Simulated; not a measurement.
**Rh: response to strain**

Aim: deform Rh (z strained by -1 % at fixed volume) and compute stress, forces and field gradients with LAPW, PAW and all-electron datasets made for the crystal.

Program: an electronic-structure code. Level of theory: DFT LDA, scalar-relativistic. These are calculated values, not measurements.

## 1. The structure to begin with

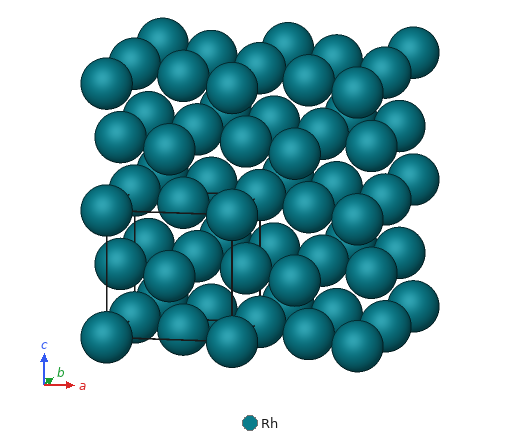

Start, viewed slightly off an axis; rhodium blue. 2×2×2 cells are drawn. Atoms on the faces are drawn again on the opposite ones. The cell drawn here is the conventional one.

Coordinates:

```cif
data_structure
_symmetry_space_group_name_H-M 'P 1'
_symmetry_Int_Tables_number 1
_cell_length_a 2.6912
_cell_length_b 2.6912
_cell_length_c 2.6912
_cell_angle_alpha 60.000
_cell_angle_beta 60.000
_cell_angle_gamma 60.000
_cell_volume 13.78
loop_
_atom_site_label
_atom_site_type_symbol
_atom_site_fract_x
_atom_site_fract_y
_atom_site_fract_z
_atom_site_occupancy
Rh1 Rh 0.00000 0.00000 0.00000 1
```

## 2. The deformed structure

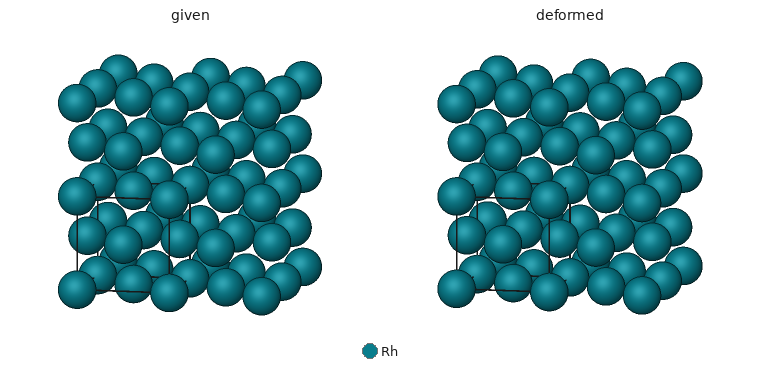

Given and deformed, at one scale.

Space group Fm-3m before, I4/mmm after.

## 3. All-electron LAPW

Contents of input.yaml:

```yaml
crystal:
  lattice:
    - [0.0, 1.9125729789, 1.8839562256]
    - [1.9125729789, 0.0, 1.8839562256]
    - [1.9125729789, 1.9125729789, 0.0]
  atoms:
    - { symbol: Rh, position: [0.0, 0.0, 0.0] }
kpoints:
  mp_grid: { grid: [18, 18, 18] }
scf:
  occupations: { method: fermi_dirac, width: 0.05 }
hamiltonian:
  xc: lda
  pseudopotentials: { kind: all_electron, lapw: { basis_error: 0.0005 } }
output:
  forces: true
  stress: true
  eigenvalues: true
```

The run is started by

```console
$ dft run input.yaml --threads 1 --pin off --max-ram 2048MiB --backend cpu --events-out ev --progress --plain --runs-dir out
```

Standard output, shortened:

```text
LAPW: plane waves up to 8.839 Å⁻¹, error target 5.0e-4 eV per atom; small_component_spin mean_spin; Rh in spheres of 1.342 Å, 27 of its electrons in bands, Dirac shells []
[...]
Pseudopotentials: kind: all_electron
Pseudopotential: Rh, LAPW, valence charge 27, Koelling and Harmon's equation, gaussian nucleus
Functional definition: SPW92
[...]
Crystal: 1 atoms, lattice volume = 13.783 Å³
Basis set: ecut = 297.6640601385724 eV, 169 PW (Γ), exchange–correlation at level 2
Bands: 18, of which v1, the nominal top of the filled ones, is band 14 counted from 1 (13 counted from 0)
Symmetry: 16 space group operations
Space group: I4/mmm (ITA 139), of the structure as read, at distance tolerance 2.4e-5 Å
k-points: 480 of 5832
[...]
SCF iter   1: F=—  HF=-130063.732418 eV  |F-HF|=—  |Δ(HF+E_count)|=         —  Δρ=3.87e-2  dr2=1.03e-1  ethr=3.79e-4  ⟨swp⟩=2.9  Hψ=56615  notcnv=0
[...]
the basis was enlarged: its passes take 635.1 KiB over the memory plan, 1 of 1 planned eigensolver slots
[...]
SCF iter   6: F=-130063.180306 eV  HF=-130063.180306 eV  |F-HF|=1.20e-8  |Δ(HF+E_count)|=   1.34e-7  Δρ=3.01e-6  dr2=6.40e-10  ethr=1.74e-9  ⟨swp⟩=2.2  Hψ=24144  notcnv=0
[...]
SCF converged after 6 iterations
Free energy (F): -130063.180306 eV
[...]
E sigma→0 (E₀):  -130063.174816 eV
Entropy (-TS):   -0.010980 eV (-10.980 meV/atom)
Fermi energy:    24.188829 eV
[...]
--- Forces (eV/Å), atoms counted from 1 ---
  atom   1  Rh    -0.00000000     0.00000000     0.00000000
[...]
--- Stress (GPa, compression-positive) ---
      -13.021945       0.000000       0.000000
        0.000000     -13.021945       0.000000
        0.000000       0.000000      -9.249608
  P = ⅓ Tr σ = -11.7645 GPa (-117.645 kbar)
--- Band table (eV; the first three rows and the last of 480) ---
  k-point 0: bands = ["-272.9233", "-272.9233", "-272.9228", "-272.8942", "-272.8925", "-54.5309", "-22.0595", "-22.0595", "-22.0506", "16.1462", "21.0313", "21.0313", "21.1928", "23.1003", "23.2976", "39.9561", "45.0753", "45.0753"]
[...]
```

It took 21 s on 1 thread of Intel Xeon 6975P-C (Granite Rapids), shared host.

Result: pressure -11.76 GPa; no gap.

## 4. PAW on the default files

input.yaml: that of step 3 with these lines changed.

```diff
@@ -13,3 +13,3 @@
   xc: lda
-  pseudopotentials: { kind: all_electron, lapw: { basis_error: 0.0005 } }
+  pseudopotentials: { kind: paw }
 output:
@@ -18 +18,2 @@
   eigenvalues: true
+  efg: { contact_densities: true }
```

The run is started by

```console
$ dft run input.yaml --threads 1 --pin off --max-ram 2048MiB --backend cpu --events-out ev --progress --plain --runs-dir out
```

Standard output, shortened:

```text
Rh: output.efg is read without spin–orbit coupling, which moves field gradients at and beside such atoms by some per cent and up to a factor of two; PAW files take it under magnetization.noncollinear and magnetization.spin_orbit
[...]
Pseudopotentials: kind: paw
Pseudopotential: Rh, paw, valence charge 17, recommended cutoff 420 eV (normal)
Functional definition: SPW92
[...]
Crystal: 1 atoms, lattice volume = 13.783 Å³
Basis set: ecut = 420 eV, 275 PW (Γ)
Bands: 13, of which v1, the nominal top of the filled ones, is band 9 counted from 1 (8 counted from 0)
Symmetry: 16 space group operations
Space group: I4/mmm (ITA 139), of the structure as read, at distance tolerance 2.4e-5 Å
k-points: 480 of 5832
[...]
SCF iter   1: F=—  HF=-6278.634149 eV  |F-HF|=—  |Δ(HF+E_count)|=         —  Δρ=1.10e-2  dr2=1.02e-2  ethr=1.77e-3  ⟨swp⟩=5.0  Hψ=34556  notcnv=0
[...]
SCF converged after 6 iterations
Free energy (F): -6278.631170 eV
[...]
E sigma→0 (E₀):  -6278.625667 eV
Entropy (-TS):   -0.011007 eV (-11.007 meV/atom)
Fermi energy:    21.999281 eV
[...]
--- Forces (eV/Å), atoms counted from 1 ---
  atom   1  Rh     0.00000000     0.00000000    -0.00000000
[...]
--- Stress (GPa, compression-positive) ---
      -13.043527       0.000000       0.000000
        0.000000     -13.043527       0.000000
        0.000000       0.000000      -9.277578
  P = ⅓ Tr σ = -11.7882 GPa (-117.882 kbar)
--- PAW observables at the nuclei: V_zz in 10²¹ V/m², potentials from the cell's mean, atoms counted from 1 ---
  atom   1  Rh V_zz =    -0.244700   η = 0.0000   by run symmetry: allowed
            electrostatic potential = -7029.593572 V   contact ρ = 786617.421723 e/Å³
--- Band table (eV; the first three rows and the last of 480) ---
  k-point 0: bands = ["-56.7347", "-24.2670", "-24.2670", "-24.2580", "13.9575", "18.8430", "18.8430", "19.0042", "20.9095", "21.1067", "37.7900", "42.8997", "42.8997"]
[...]
```

Wall time 2.9 s (1 thread of Intel Xeon 6975P-C (Granite Rapids), shared host).

In short: pressure -11.79 GPa; no gap; Vzz Rh -0.24 (η = 0.00) (10²¹ V/m²).

## 5. All-electron PAW on datasets made for the crystal

input.yaml: that of step 4 with these lines changed.

```diff
@@ -13,3 +13,3 @@
   xc: lda
-  pseudopotentials: { kind: paw }
+  pseudopotentials: { kind: all_electron, datasets: crystal }
 output:
```

The run is started by

```console
$ dft run input.yaml --threads 1 --pin off --max-ram 2048MiB --backend cpu --events-out ev --progress --plain --runs-dir out
```

Standard output, shortened:

```text
[...]
Rh: output.efg is read without spin–orbit coupling, which moves field gradients at and beside such atoms by some per cent and up to a factor of two; PAW files take it under magnetization.noncollinear and magnetization.spin_orbit
[...]
Pseudopotentials: kind: all_electron
Pseudopotential: Rh, paw, valence charge 17, recommended cutoff 300 eV (normal), Koelling and Harmon's equation, gaussian nucleus
Functional definition: SPW92
[...]
Crystal: 1 atoms, lattice volume = 13.783 Å³
Basis set: ecut = 300 eV, 169 PW (Γ)
Bands: 9, of which v1, the nominal top of the filled ones, is band 5 counted from 1 (4 counted from 0)
Symmetry: 16 space group operations
Space group: I4/mmm (ITA 139), of the structure as read, at distance tolerance 2.4e-5 Å
k-points: 480 of 5832
[...]
Fermi energy:    24.188955 eV
[...]
  The terms above E_closure are by the made datasets' own strengths, without shells solved beside the bands.
--- Forces (eV/Å), atoms counted from 1 ---
  atom   1  Rh     0.00000000     0.00000000     0.00000000
[...]
--- Stress (GPa, compression-positive) ---
      -13.021940       0.000000       0.000000
        0.000000     -13.021940       0.000000
        0.000000       0.000000      -9.249645
  P = ⅓ Tr σ = -11.7645 GPa (-117.645 kbar)
  It holds what live shells' own plane waves past their cutoff add
--- PAW observables at the nuclei: V_zz in 10²¹ V/m², potentials from the cell's mean, atoms counted from 1 ---
  atom   1  Rh V_zz =    -0.250658   η = 0.0000   by run symmetry: allowed
            electrostatic potential = -7025.487599 V   contact ρ = 786629.623946 e/Å³
--- Band table (eV; the first three rows and the last of 480) ---
  k-point 0: bands = ["16.1462", "21.0315", "21.0315", "21.1930", "23.1004", "23.2977", "39.9562"]
[...]
```

It took 12 s on 1 thread of Intel Xeon 6975P-C (Granite Rapids), shared host.

Result: pressure -11.76 GPa; no gap; Vzz Rh -0.25 (η = 0.00) (10²¹ V/m²).

## 6. Side by side

Stress (GPa, compression positive):

```
          method      xx      yy     zz    yz    xz    xy
            LAPW  -13.02  -13.02  -9.25  0.00  0.00  0.00
             PAW  -13.04  -13.04  -9.28  0.00  0.00  0.00
crystal datasets  -13.02  -13.02  -9.25  0.00  0.00  0.00
```

```
          method  pressure (GPa)  Vzz Rh (10²¹ V/m²)  SCF cycles, all passes   time
            LAPW          -11.76                   –                       6   21 s
             PAW          -11.79               -0.24                       6  2.9 s
crystal datasets          -11.76               -0.25                       8   12 s
```

## 7. What came out

| quantity | value |
| --- | --- |
| pressure | LAPW -11.76, PAW -11.79, crystal datasets -11.76 GPa |
| largest shear or deviatoric stress (LAPW) | 2.51 GPa |

What this shows: The largest part of the stress beyond the pressure is 2.51 GPa in size, in the zz component. No run of the undeformed cell stands beside it, so the pressure holds what the given cell had before the change. PAW: stress within 0.03 GPa of LAPW. Crystal datasets: stress within 0.01 GPa of LAPW.
